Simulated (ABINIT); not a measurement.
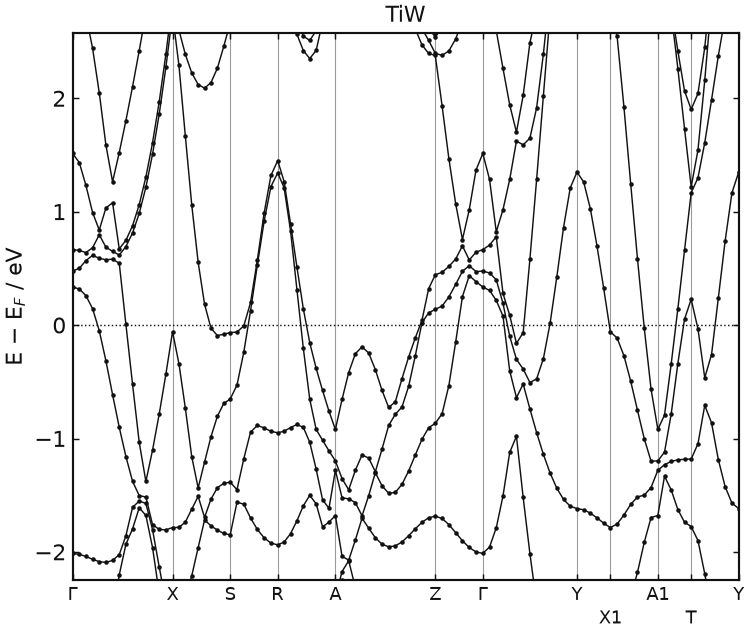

Band structure. Energies are counted from the Fermi level. The path runs straight from each named point to the next.

Structure: TiW, space group Cmmm, 2 atoms in the primitive cell; a = 2.76 Å, b = 2.76 Å, c = 4.47 Å, α = 90.00°, β = 90.00°, γ = 109.49°.

ABINIT 10.8.3 (patched build); PBEsol, PseudoDojo NC SR PBEsol v0.4.1 standard, no spin polarisation, no spin-orbit coupling, 10×10×6 k mesh, 1143 eV cutoff, Fermi-Dirac smearing of 0.05 eV.

Question: Is there a gap at the Fermi level?

Answer: A metal: 3 bands cross the Fermi level along this path.

Question: Which levels at T lie nearest to the Fermi level?

Answer: At T the nearest levels lie 1.18 eV below and 0.23 eV above the Fermi level.

Spin-orbit coupling is left out, which matters for W. The k mesh is thin for a metal, so its Fermi level is uncertain. The cell is at −5 GPa in this functional. The cell comes from a database of computed structures, and whether it is the stable form of this composition wasn't checked. Bands are joined in order of energy, so crossings between the computed points show as kinks or gaps. In reduced coordinates of the cell that was run, X is (0.375, 0.375, 0), S is (0, 0.5, 0), R is (0, 0.5, 0.5), A is (0.375, 0.375, 0.5), Z is (0, 0, 0.5), Y is (−0.5, 0.5, 0), X1 is (−0.375, 0.625, 0), A1 is (−0.375, 0.625, 0.5) and T is (−0.5, 0.5, 0.5).

Time and hardware: the PBEsol band structure behind this (2 atoms in its input) needed 5.7 min (wall time) on one thread of Arm Neoverse V2. The command was `abinit run.abi > log 2>&1`. The host was shared, so the time is rough.
